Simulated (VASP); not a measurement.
# Bands of LaPb₃ along high-symmetry lines

LaPb₃ in the cubic space group Pm3̄m, a = 4.840 Å. The plot shows bands computed with r²SCAN in VASP (6 × 6 × 6 k-points). Zero is the Fermi level.

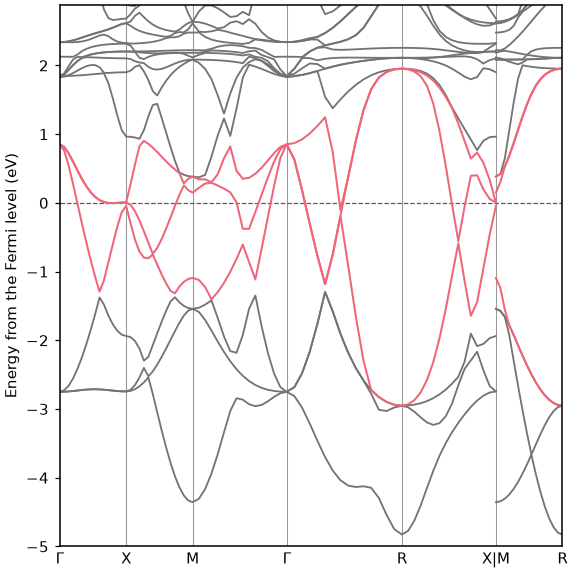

There is no gap: three bands pass through the Fermi level on the path. The lowest of them runs from −2.95 eV at R to 0.85 eV at Γ. Another, higher up, runs from −1.18 eV between Γ and R (about 33 % of the way from Γ) to 1.95 eV at R. No spin–orbit coupling is included, which for Pb changes the bands noticeably.

Cost of the run (VASP, SCF and bands, r2SCAN, LaPb3, 4 atoms, k-mesh 6×6×6, cutoff 400 eV): 64 s of wall time on 4 MPI ranks of Intel Xeon 6975P-C (Granite Rapids), shared host.
